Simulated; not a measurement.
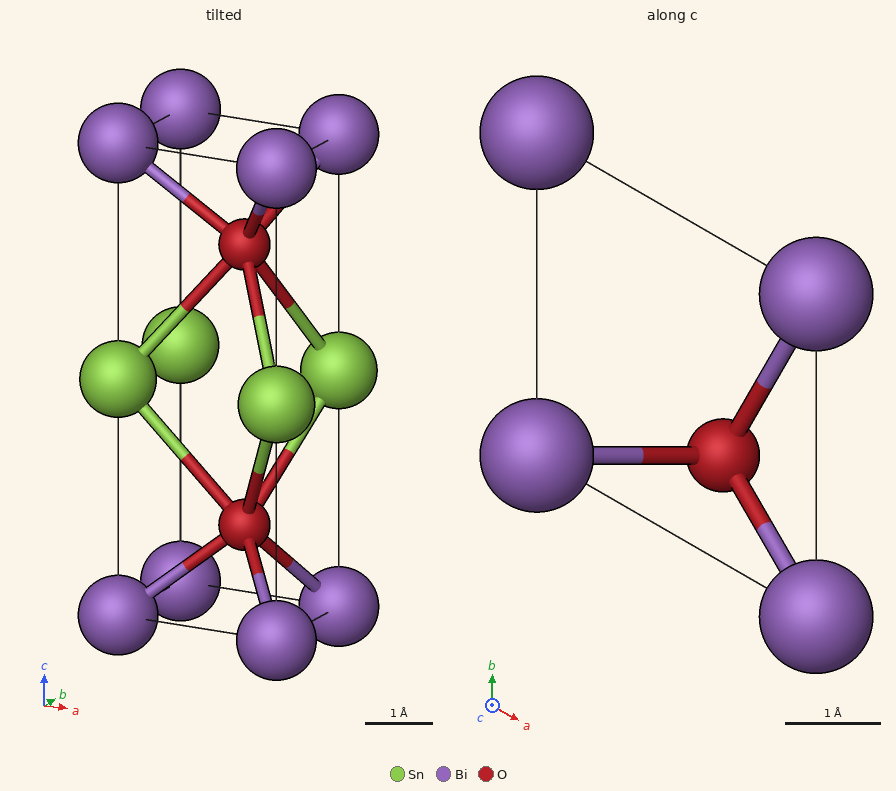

Shown here is a ball-and-stick view of the crystal, taken slightly off an axis and along the c axis. One conventional unit cell is framed, with atoms on its boundary repeated. Cell: a = 3.40 Å, b = 3.40 Å, c = 7.13 Å, α = 90.00°, β = 90.00°, γ = 120.00°.

The model was built from a structure type filled with these elements by a generator (whether the compound takes this form wasn't checked). Earlier steps of the study may have refined or changed the cell and positions. A calculation with the program used it as input.

> State composition, symmetry and coordination.

It has the composition SnBiO$_{2}$. It is primitive hexagonal, space group P-6m2 (No. 187). Cell content 1 Sn, 1 Bi, 2 O; Z = 1. Around each Sn lie six O in a distorted trigonal prismatic arrangement at about 2.9 Å. The coordination shell of Bi holds six O in a distorted trigonal prismatic arrangement at about 2.4 Å. O is coordinated by three Sn and three Bi in a distorted trigonal prismatic arrangement (about 2.9 Å to Sn, 2.4 Å to Bi). The bonds build a three-dimensional framework.

Run with an electronic-structure code, DFT PBE, scalar-relativistic, plane waves, PAW and these settings: plane-wave cutoff 420 eV, an 18×18×8 sampling of the Brillouin zone, Gaussian smearing of 0.1 eV, no spin polarisation.

> Is the electronic structure metallic or gapped?

A metal: bands cross the Fermi level.

> List the Bader charges.

Sn +0.73 e; Bi +1.60 e; O -1.16 e.

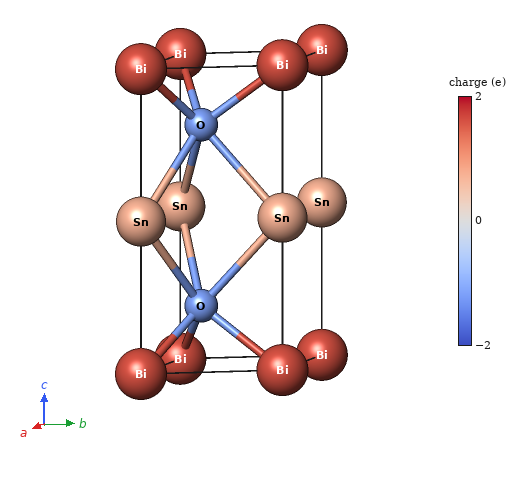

The atoms coloured by those charges. The run's cell of 4 atoms is drawn.

> Has the structure come to rest?

Yes. All forces vanish to within 0.01 eV/Å. The pressure is 0.0 GPa, close to zero.

The PBE single point behind this (4 atoms in its input) took 60 s of wall time on one thread of Intel Xeon 6975P-C (Granite Rapids), with a peak memory of 0.75 GiB. The command was `dft run input.yaml --threads 1 --pin off --max-ram 2560MiB --backend cpu --events-out ev --progress --plain --runs-dir out`. The host was shared, so the time is rough. The program was a development build.
